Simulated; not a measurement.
# Geometry relaxation of Ir$_{3}$Pt (part 1 of 2)

System: Ir$_{3}$Pt (P6/mmm, 4 atoms in the cell).
Method: DFT PBE, scalar-relativistic, plane waves, PAW, no spin polarisation.

The structure was made by a generator, so it may or may not be a known phase.

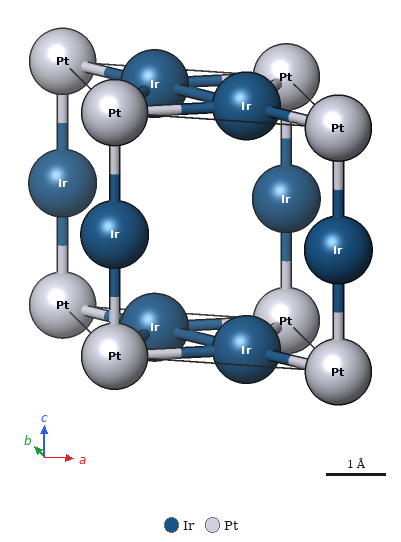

*The input geometry (ball-and-stick view of the cell of the calculation, seen slightly off an axis).*

Near neighbours in the crystal (not all of them lie inside the picture): Ir has 2 Pt at 2.12 Å; Ir has 3 Ir at 2.29 Å and 3 Pt at 2.29 Å; Pt has 8 Ir at 2.12 to 2.29 Å.

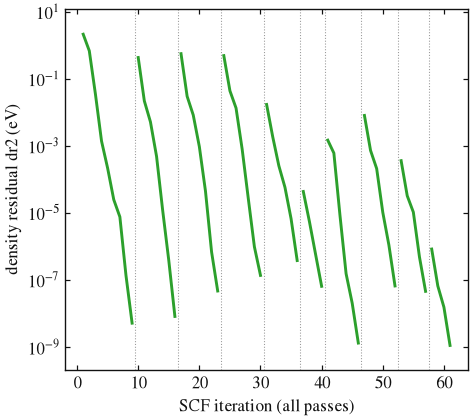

*Convergence of the self-consistent field: density residual dr2 against the SCF iteration. The dotted lines part the SCF passes of the relaxation: geometry steps, rejected trials and re-solves on a re-selected basis.*

The 10 passes take 4 to 9 iterations each, 61 in all.

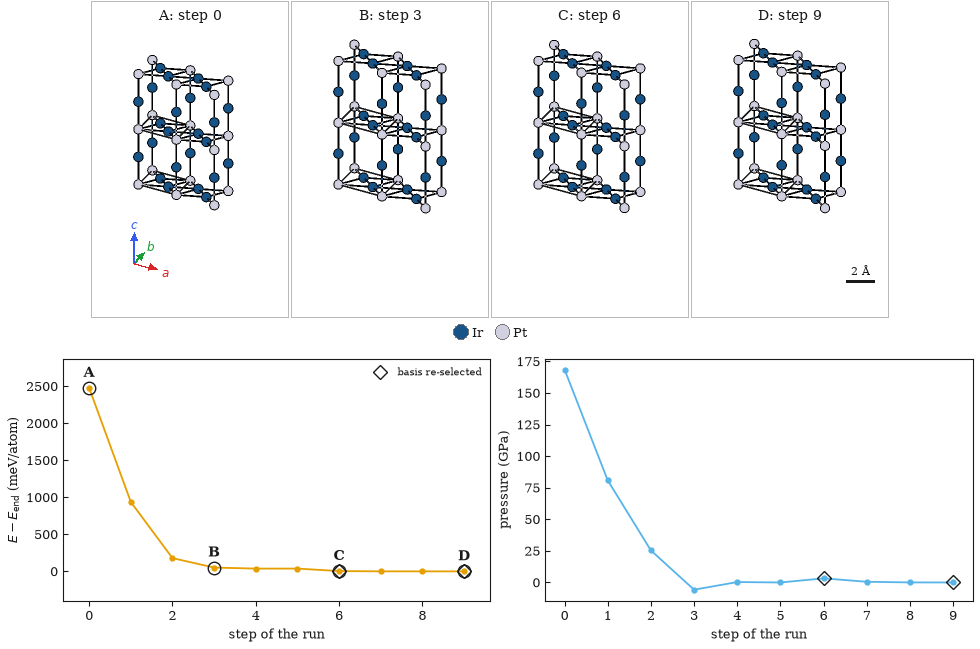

*Frames of the relaxation (ball-and-stick view of the cell of the calculation, repeated 2 × 1 × 2, seen slightly off an axis) above the curves, on which the letters mark them (the first geometry is step 0 here and step 1 in the log).*

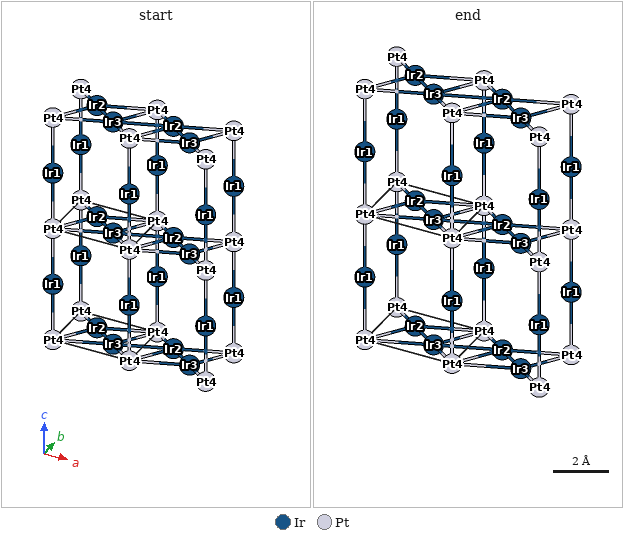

*Before (left) and after (right) the relaxation, at one scale (ball-and-stick view of the cell of the calculation, repeated 2 × 1 × 2, seen slightly off an axis).*

The atoms keep their places relative to the cell (all moves are under 0.005 Å). The volume changes by +46.7 %, with a = b 3.974 → 4.532 Å (+14.0 %), c 4.244 → 4.786 Å (+12.8 %). Among the contacts that change: Ir2–Pt4 2.294 → 2.617 Å, Ir2–Ir3 2.294 → 2.617 Å, Ir1–Pt4 2.122 → 2.393 Å. The space group stays P6/mmm (No. 191). After 7 geometry steps the energy has fallen by 2477 meV per atom. All forces vanish by symmetry, so only the cell relaxes. Pressure: 168.50 GPa at the start and 0.02 GPa at the end. The basis was re-selected once at an unchanged geometry, which shifts the energy a little without any move. The energy change given includes the shifts at the re-selections in mid-walk, which come without any move. A last SCF at the same geometry on a re-selected plane-wave basis shifts the energy by −0.1 meV per atom. (Atoms are counted from 1 in the order of the input.)

These pictures come from the run below.

### Input
```yaml
crystal:
  lattice:
    - [3.97413804, 0.0, 0.0]
    - [-1.98706902, 3.4417045, 0.0]
    - [0.0, 0.0, 4.24377364]
  atoms:
    - { symbol: Ir, position: [0.0, 0.0, 0.5] }
    - { symbol: Ir, position: [0.33333333, 0.66666667, 0.0] }
    - { symbol: Ir, position: [0.66666667, 0.33333333, 0.0] }
    - { symbol: Pt, position: [0.0, 0.0, 0.0] }
basis:
  ecutwfc: 420
kpoints:
  mp_grid: { grid: [6, 6, 4] }
hamiltonian:
  xc: pbe
scf:
  occupations: { method: gaussian, width: 0.1 }
  lower_state_search: "off"
output:
  forces: true
  stress: true
  eigenvalues: true
relax:
  adjacent_minimum: "off"
  f_tol: 0.04
  max_steps: 70
  cell: { stress_tol: 0.4 }
```

Run as:
```bash
dft run input.yaml --threads 1 --pin off --max-ram 2560MiB --backend cpu --events-out ev --progress --plain --runs-dir out
```

### Output
```
Engine: dft, x86_64-unknown-linux-gnu
Pseudopotentials: kind: paw
Pseudopotential: Ir, paw, valence charge 17, recommended cutoff 420 eV (normal), Ir.paw
Pseudopotential: Pt, paw, valence charge 18, recommended cutoff 420 eV (normal), Pt.paw
Functional definition: PBE
  parameter kappa = 0.804
  parameter beta = 0.06672455060314922
  exchange = pbe_x(kappa = kappa, mu = beta*pi^2/3)
  correlation = pbe_c(beta = beta)
Crystal: 4 atoms, lattice volume = 58.046 Å³
Basis set: ecut = 420 eV, 1143 PW (Γ), exchange–correlation on 54×54×60 points (8 copies of the dense FFT grid, shifted against one another)
Bands: 42, of which v1, the nominal top of the filled ones, is band 35 counted from 1 (34 counted from 0)
Symmetry: 24 space group operations
Space group: P6/mmm (ITA 191), of the structure as read, at distance tolerance 3.9e-5 Å
k-points: 21 of 144
Non-local potential: Ir, projectors of the file, l = 0: 3, l = 1: 2, l = 2: 2, l = 3: 1
Non-local potential: Pt, projectors of the file, l = 0: 3, l = 1: 2, l = 2: 2, l = 3: 1
PAW form: soft (Blöchl's): semilocal exchange-correlation on the pseudo side does not see the compensation charge
PAW one-centre angular grid: Ir, 590 points (default); XC on 64 Gauss nodes
PAW one-centre angular grid: Pt, 590 points (default); XC on 64 Gauss nodes
Initial density: superposition of atomic densities (neutral atoms: chi_scale 0, normalization atom), corrected by the library's trained network
Initial wavefunctions: pseudopotential atomic-orbital guess
Functional: x = pbe(κ = 0.804, μ = 0.2195149727645171), c = pbe(β = 0.06672455060314922)
SCF iter   1: F=—  HF=-48312.386224 eV  |F-HF|=—  |Δ(HF+E_count)|=         —  Δρ=4.12e-2  dr2=2.11e0  ethr=1.77e-3  ⟨swp⟩=6.4  Hψ=3413  notcnv=0
preconditioner: auto → Kerker (q_TF=auto, 2.808 Å⁻¹)  [metal: Δε(μ)=0.018 eV  Ē_g=9.150 eV  σ=0.100 eV  W_gap=0.10  n_scr=20 (ndim 8)  ℏωp=29.6 eV  f_vac=0.000  D(μ)=6.79/eV (n_scr^D=84)]
SCF iter   2: F=—  HF=-48312.248228 eV  |F-HF|=—  |Δ(HF+E_count)|=   1.38e-1  Δρ=2.24e-2  dr2=6.74e-1  ethr=1.77e-3  ⟨swp⟩=1.6  Hψ=1071  notcnv=0  defer=1
SCF iter   3: F=—  HF=-48312.182620 eV  |F-HF|=—  |Δ(HF+E_count)|=   6.56e-2  Δρ=4.97e-3  dr2=3.48e-2  ethr=9.77e-4  ⟨swp⟩=2.0  Hψ=978  notcnv=0  defer=6
SCF iter   4: F=—  HF=-48312.179366 eV  |F-HF|=—  |Δ(HF+E_count)|=   3.25e-3  Δρ=1.65e-3  dr2=1.38e-3  ethr=5.04e-5  ⟨swp⟩=1.2  Hψ=1065  notcnv=0  defer=30
SCF iter   5: F=—  HF=-48312.179230 eV  |F-HF|=—  |Δ(HF+E_count)|=   1.36e-4  Δρ=5.25e-4  dr2=2.14e-4  ethr=1.99e-6  ⟨swp⟩=2.0  Hψ=1205  notcnv=0  defer=30
SCF iter   6: F=—  HF=-48312.179216 eV  |F-HF|=—  |Δ(HF+E_count)|=   1.36e-5  Δρ=1.79e-4  dr2=2.48e-5  ethr=3.11e-7  ⟨swp⟩=2.3  Hψ=1265  notcnv=0  defer=30
SCF iter   7: F=—  HF=-48312.179203 eV  |F-HF|=—  |Δ(HF+E_count)|=   1.29e-5  Δρ=8.30e-5  dr2=7.60e-6  ethr=3.60e-8  ⟨swp⟩=2.0  Hψ=1125  notcnv=0  defer=30
SCF iter   8: F=—  HF=-48312.179203 eV  |F-HF|=—  |Δ(HF+E_count)|=   6.56e-7  Δρ=1.23e-5  dr2=1.36e-7  ethr=1.10e-8  ⟨swp⟩=2.0  Hψ=934  notcnv=0  defer=30
SCF iter   9: F=-48312.179203 eV  HF=-48312.179203 eV  |F-HF|=2.56e-9  |Δ(HF+E_count)|=   1.51e-8  Δρ=2.67e-6  dr2=5.17e-9  ethr=1.45e-10  ⟨swp⟩=9.9  Hψ=3539  notcnv=0
SCF 1 converged in 9 iterations: F = -48312.179203 eV  dr2 = 5.17e-9
  greatest PAW one-centre occupation: 1.007 electrons in one spin orbital (limit 2), on the Ir atom at site 0 (counted from 0), in its partial waves of l = 1
relax step   1: F+E_penalty+E_count = -48312.17920275 eV  Δ(F+E_penalty+E_count) = +0.000e0 eV  max|allowed force component| = 3.469e-17 eV/Å  Δτ_max = 0.0000 Å  P = +168.504 GPa  Ω = 58.046 Å³  (9 SCF iters, dr2 threshold 1.00e-7 eV, accepted)
Crystal: 4 atoms, lattice volume = 66.063 Å³
Basis set: ecut = 420 eV, 1269 PW (Γ), exchange–correlation on 54×54×60 points (8 copies of the dense FFT grid, shifted against one another)
Initial density: handed on by an earlier stage of this run
Initial wavefunctions: those handed on with the density
iter 1 solved again at ethr=6.16e-4 eV; its pass at ethr=3.10e-3 eV (dr2=4.25e-1 eV) is discarded
SCF iter   1: F=—  HF=-48318.394288 eV  |F-HF|=—  |Δ(HF+E_count)|=         —  Δρ=1.89e-2  dr2=4.27e-1  ethr=6.16e-4  ⟨swp⟩=1.1  Hψ=4258  notcnv=0
preconditioner: auto → LDOS  [metal: Δε(μ)=0.025 eV  Ē_g=7.915 eV  σ=0.100 eV  W_gap=0.14  n_scr=20 (ndim 8)  ℏωp=27.8 eV  f_vac=0.022  D(μ)=5.79/eV (n_scr^D=70)  β→1.0]
SCF iter   2: F=—  HF=-48318.344957 eV  |F-HF|=—  |Δ(HF+E_count)|=   4.93e-2  Δρ=6.37e-3  dr2=2.17e-2  ethr=6.16e-4  ⟨swp⟩=2.0  Hψ=1335  notcnv=0
SCF iter   3: F=—  HF=-48318.340834 eV  |F-HF|=—  |Δ(HF+E_count)|=   4.12e-3  Δρ=2.52e-3  dr2=5.15e-3  ethr=3.14e-5  ⟨swp⟩=2.0  Hψ=1633  notcnv=0  defer=2
SCF iter   4: F=—  HF=-48318.339646 eV  |F-HF|=—  |Δ(HF+E_count)|=   1.19e-3  Δρ=7.34e-4  dr2=4.83e-4  ethr=7.47e-6  ⟨swp⟩=2.2  Hψ=1225  notcnv=0  defer=2
SCF iter   5: F=—  HF=-48318.339547 eV  |F-HF|=—  |Δ(HF+E_count)|=   9.85e-5  Δρ=1.18e-4  dr2=1.19e-5  ethr=7.00e-7  ⟨swp⟩=2.4  Hψ=1296  notcnv=0  defer=2
SCF iter   6: F=—  HF=-48318.339529 eV  |F-HF|=—  |Δ(HF+E_count)|=   1.88e-5  Δρ=2.05e-5  dr2=3.82e-7  ethr=5.80e-10  ⟨swp⟩=6.7  Hψ=4505  notcnv=0
SCF iter   7: F=-48318.339529 eV  HF=-48318.339529 eV  |F-HF|=6.35e-9  |Δ(HF+E_count)|=   1.54e-8  Δρ=3.82e-6  dr2=8.20e-9  ethr=5.53e-10  ⟨swp⟩=2.9  Hψ=2934  notcnv=0
SCF 2 converged in 7 iterations: F = -48318.339529 eV  dr2 = 8.20e-9
  greatest PAW one-centre occupation: 1.003 electrons in one spin orbital (limit 2), on the Ir atom at site 0 (counted from 0), in its partial waves of l = 1
relax step   2: F+E_penalty+E_count = -48318.33952863 eV  Δ(F+E_penalty+E_count) = -6.160e0 eV  max|allowed force component| = 6.245e-17 eV/Å  Δτ_max = 0.0000 Å  P = +80.783 GPa  Ω = 66.063 Å³  energy of the carried Pulay correction = -5.589e-3 eV  (7 SCF iters, dr2 threshold 4.00e-7 eV, accepted)
Crystal: 4 atoms, lattice volume = 75.770 Å³
Basis set: ecut = 420 eV, 1509 PW (Γ), exchange–correlation on 54×54×60 points (8 copies of the dense FFT grid, shifted against one another)
iter 1 solved again at ethr=7.98e-4 eV; its pass at ethr=3.10e-3 eV (dr2=5.50e-1 eV) is discarded
SCF iter   1: F=—  HF=-48321.437785 eV  |F-HF|=—  |Δ(HF+E_count)|=         —  Δρ=1.90e-2  dr2=5.56e-1  ethr=7.98e-4  ⟨swp⟩=1.0  Hψ=3816  notcnv=0
preconditioner: auto → LDOS  [metal: Δε(μ)=0.018 eV  Ē_g=6.833 eV  σ=0.100 eV  W_gap=0.10  n_scr=20 (ndim 8)  ℏωp=25.9 eV  f_vac=0.049  D(μ)=7.62/eV (n_scr^D=84)  β→1.0]
SCF iter   2: F=—  HF=-48321.378304 eV  |F-HF|=—  |Δ(HF+E_count)|=   5.95e-2  Δρ=6.83e-3  dr2=2.98e-2  ethr=7.98e-4  ⟨swp⟩=2.0  Hψ=1157  notcnv=0
SCF iter   3: F=—  HF=-48321.373989 eV  |F-HF|=—  |Δ(HF+E_count)|=   4.32e-3  Δρ=2.78e-3  dr2=8.23e-3  ethr=4.32e-5  ⟨swp⟩=2.0  Hψ=1512  notcnv=0
SCF iter   4: F=—  HF=-48321.372848 eV  |F-HF|=—  |Δ(HF+E_count)|=   1.14e-3  Δρ=1.01e-3  dr2=9.39e-4  ethr=1.19e-5  ⟨swp⟩=1.1  Hψ=864  notcnv=0
SCF iter   5: F=—  HF=-48321.372699 eV  |F-HF|=—  |Δ(HF+E_count)|=   1.48e-4  Δρ=2.04e-4  dr2=4.47e-5  ethr=1.36e-6  ⟨swp⟩=1.9  Hψ=997  notcnv=0
SCF iter   6: F=—  HF=-48321.372663 eV  |F-HF|=—  |Δ(HF+E_count)|=   3.66e-5  Δρ=2.60e-5  dr2=6.84e-7  ethr=6.48e-8  ⟨swp⟩=2.1  Hψ=1135  notcnv=0
SCF iter   7: F=-48321.372663 eV  HF=-48321.372663 eV  |F-HF|=3.92e-8  |Δ(HF+E_count)|=   9.73e-8  Δρ=7.33e-6  dr2=4.70e-8  ethr=5.80e-10  ⟨swp⟩=7.6  Hψ=3354  notcnv=0
SCF 3 converged in 7 iterations: F = -48321.372663 eV  dr2 = 4.70e-8
  greatest PAW one-centre occupation: 1.001 electrons in one spin orbital (limit 2), on the Ir atom at site 0 (counted from 0), in its partial waves of l = 1
relax step   3: F+E_penalty+E_count = -48321.37266285 eV  Δ(F+E_penalty+E_count) = -3.033e0 eV  max|allowed force component| = 3.701e-17 eV/Å  Δτ_max = 0.0000 Å  P = +25.350 GPa  Ω = 75.770 Å³  energy of the carried Pulay correction = -1.149e-2 eV  (7 SCF iters, dr2 threshold 4.00e-7 eV, accepted)
Crystal: 4 atoms, lattice volume = 85.681 Å³
Basis set: ecut = 420 eV, 1665 PW (Γ), exchange–correlation on 54×54×60 points (8 copies of the dense FFT grid, shifted against one another)
iter 1 solved again at ethr=6.92e-4 eV; its pass at ethr=3.10e-3 eV (dr2=4.78e-1 eV) is discarded
SCF iter   1: F=—  HF=-48321.941806 eV  |F-HF|=—  |Δ(HF+E_count)|=         —  Δρ=1.66e-2  dr2=4.86e-1  ethr=6.92e-4  ⟨swp⟩=1.0  Hψ=3724  notcnv=0
preconditioner: auto → LDOS  [metal: Δε(μ)=0.019 eV  Ē_g=5.954 eV  σ=0.100 eV  W_gap=0.11  n_scr=20 (ndim 8)  ℏωp=24.4 eV  f_vac=0.075  D(μ)=10.35/eV (n_scr^D=144)  β→1.0]
SCF iter   2: F=—  HF=-48321.890358 eV  |F-HF|=—  |Δ(HF+E_count)|=   5.14e-2  Δρ=7.15e-3  dr2=4.34e-2  ethr=6.92e-4  ⟨swp⟩=2.0  Hψ=1083  notcnv=0
SCF iter   3: F=—  HF=-48321.885214 eV  |F-HF|=—  |Δ(HF+E_count)|=   5.14e-3  Δρ=3.38e-3  dr2=1.33e-2  ethr=6.28e-5  ⟨swp⟩=2.4  Hψ=1729  notcnv=0
SCF iter   4: F=—  HF=-48321.883621 eV  |F-HF|=—  |Δ(HF+E_count)|=   1.59e-3  Δρ=8.63e-4  dr2=7.95e-4  ethr=1.92e-5  ⟨swp⟩=1.0  Hψ=861  notcnv=0
SCF iter   5: F=—  HF=-48321.883492 eV  |F-HF|=—  |Δ(HF+E_count)|=   1.29e-4  Δρ=1.71e-4  dr2=2.71e-5  ethr=1.15e-6  ⟨swp⟩=1.7  Hψ=908  notcnv=0
SCF iter   6: F=—  HF=-48321.883490 eV  |F-HF|=—  |Δ(HF+E_count)|=   2.23e-6  Δρ=3.61e-5  dr2=9.82e-7  ethr=3.93e-8  ⟨swp⟩=2.0  Hψ=1142  notcnv=0
SCF iter   7: F=-48321.883490 eV  HF=-48321.883490 eV  |F-HF|=1.02e-7  |Δ(HF+E_count)|=   1.35e-7  Δρ=9.10e-6  dr2=1.37e-7  ethr=5.80e-10  ⟨swp⟩=6.8  Hψ=3341  notcnv=0
SCF 4 converged in 7 iterations: F = -48321.883490 eV  dr2 = 1.37e-7
  greatest PAW one-centre occupation: 1.000 electrons in one spin orbital (limit 2), on the Ir atom at site 0 (counted from 0), in its partial waves of l = 1
relax step   4: F+E_penalty+E_count = -48321.88348953 eV  Δ(F+E_penalty+E_count) = -5.108e-1 eV  max|allowed force component| = 4.626e-18 eV/Å  Δτ_max = 0.0000 Å  P = -5.721 GPa  Ω = 85.681 Å³  energy of the carried Pulay correction = -1.669e-2 eV  (7 SCF iters, dr2 threshold 4.00e-7 eV, accepted)
Crystal: 4 atoms, lattice volume = 83.461 Å³
Basis set: ecut = 420 eV, 1629 PW (Γ), exchange–correlation on 54×54×60 points (8 copies of the dense FFT grid, shifted against one another)
iter 1 solved again at ethr=2.65e-5 eV; its pass at ethr=3.10e-3 eV (dr2=1.83e-2 eV) is discarded
SCF iter   1: F=—  HF=-48321.940909 eV  |F-HF|=—  |Δ(HF+E_count)|=         —  Δρ=3.47e-3  dr2=1.70e-2  ethr=2.65e-5  ⟨swp⟩=1.9  Hψ=3691  notcnv=0
preconditioner: auto → LDOS  [metal: Δε(μ)=0.024 eV  Ē_g=6.067 eV  σ=0.100 eV  W_gap=0.13  n_scr=20 (ndim 8)  ℏωp=24.7 eV  f_vac=0.062  D(μ)=9.99/eV (n_scr^D=144)  β→1.0]
SCF iter   2: F=—  HF=-48321.938887 eV  |F-HF|=—  |Δ(HF+E_count)|=   2.02e-3  Δρ=1.03e-3  dr2=1.85e-3  ethr=2.47e-5  ⟨swp⟩=1.6  Hψ=915  notcnv=0
SCF iter   3: F=—  HF=-48321.938762 eV  |F-HF|=—  |Δ(HF+E_count)|=   1.25e-4  Δρ=5.48e-4  dr2=2.54e-4  ethr=2.69e-6  ⟨swp⟩=2.0  Hψ=1163  notcnv=0
SCF iter   4: F=—  HF=-48321.938708 eV  |F-HF|=—  |Δ(HF+E_count)|=   5.41e-5  Δρ=1.64e-4  dr2=5.79e-5  ethr=3.68e-7  ⟨swp⟩=2.0  Hψ=1230  notcnv=0
SCF iter   5: F=—  HF=-48321.938705 eV  |F-HF|=—  |Δ(HF+E_count)|=   2.76e-6  Δρ=5.66e-5  dr2=6.72e-6  ethr=8.40e-8  ⟨swp⟩=1.0  Hψ=882  notcnv=0
SCF iter   6: F=-48321.938704 eV  HF=-48321.938705 eV  |F-HF|=3.41e-7  |Δ(HF+E_count)|=   4.06e-7  Δρ=1.36e-5  dr2=3.80e-7  ethr=5.80e-10  ⟨swp⟩=3.6  Hψ=3068  notcnv=0
SCF 5 converged in 6 iterations: F = -48321.938704 eV  dr2 = 3.80e-7
relax step   5: F+E_penalty+E_count = -48321.93870419 eV  Δ(F+E_penalty+E_count) = -5.521e-2 eV  max|allowed force component| = 1.547e-17 eV/Å  Δτ_max = 0.0000 Å  P = +0.346 GPa  Ω = 83.461 Å³  energy of the carried Pulay correction = -1.562e-2 eV  (6 SCF iters, dr2 threshold 4.00e-7 eV, accepted)
Crystal: 4 atoms, lattice volume = 83.574 Å³
iter 1 solved again at ethr=7.23e-8 eV; its pass at ethr=3.10e-3 eV (dr2=4.99e-5 eV) is discarded
SCF iter   1: F=—  HF=-48321.938893 eV  |F-HF|=—  |Δ(HF+E_count)|=         —  Δρ=1.83e-4  dr2=4.34e-5  ethr=7.23e-8  ⟨swp⟩=3.0  Hψ=4012  notcnv=0
preconditioner: auto → LDOS  [metal: Δε(μ)=0.045 eV  Ē_g=6.063 eV  σ=0.100 eV  W_gap=0.25  n_scr=20 (ndim 8)  ℏωp=24.7 eV  f_vac=0.065  D(μ)=10.01/eV (n_scr^D=144)  β→1.0]
SCF iter   2: F=—  HF=-48321.938882 eV  |F-HF|=—  |Δ(HF+E_count)|=   1.14e-5  Δρ=6.22e-5  dr2=5.54e-6  ethr=6.29e-8  ⟨swp⟩=1.7  Hψ=932  notcnv=0
SCF iter   3: F=—  HF=-48321.938881 eV  |F-HF|=—  |Δ(HF+E_count)|=   3.92e-7  Δρ=2.80e-5  dr2=5.95e-7  ethr=8.03e-9  ⟨swp⟩=1.5  Hψ=1071  notcnv=0
SCF iter   4: F=-48321.938881 eV  HF=-48321.938881 eV  |F-HF|=5.44e-8  |Δ(HF+E_count)|=   1.28e-7  Δρ=7.53e-6  dr2=6.48e-8  ethr=5.80e-10  ⟨swp⟩=4.3  Hψ=2914  notcnv=0
SCF 6 converged in 4 iterations: F = -48321.938881 eV  dr2 = 6.48e-8
relax step   6: F+E_penalty+E_count = -48321.93888115 eV  Δ(F+E_penalty+E_count) = -1.770e-4 eV  max|allowed force component| = 4.048e-18 eV/Å  Δτ_max = 0.0000 Å  P = +0.004 GPa  Ω = 83.574 Å³  energy of the carried Pulay correction = -1.567e-2 eV  (4 SCF iters, dr2 threshold 4.00e-7 eV, accepted)
Basis set: ecut = 420 eV, 1629 PW (Γ), exchange–correlation on 64×64×64 points (8 copies of the dense FFT grid, shifted against one another)
Initial wavefunctions: pseudopotential atomic-orbital guess (no wavefunctions were taken with the density)
iter 1 solved again at ethr=2.34e-6 eV; its pass at ethr=3.10e-3 eV (dr2=1.62e-3 eV) is discarded
```

The PBE cell relaxation behind this (4 atoms in its input) took 40 s (wall time) on one thread of Intel Xeon Platinum 8259CL (Skylake/Cascade Lake), with a peak memory of 0.45 GiB. The host was shared, so the time is rough. The program was a development build.
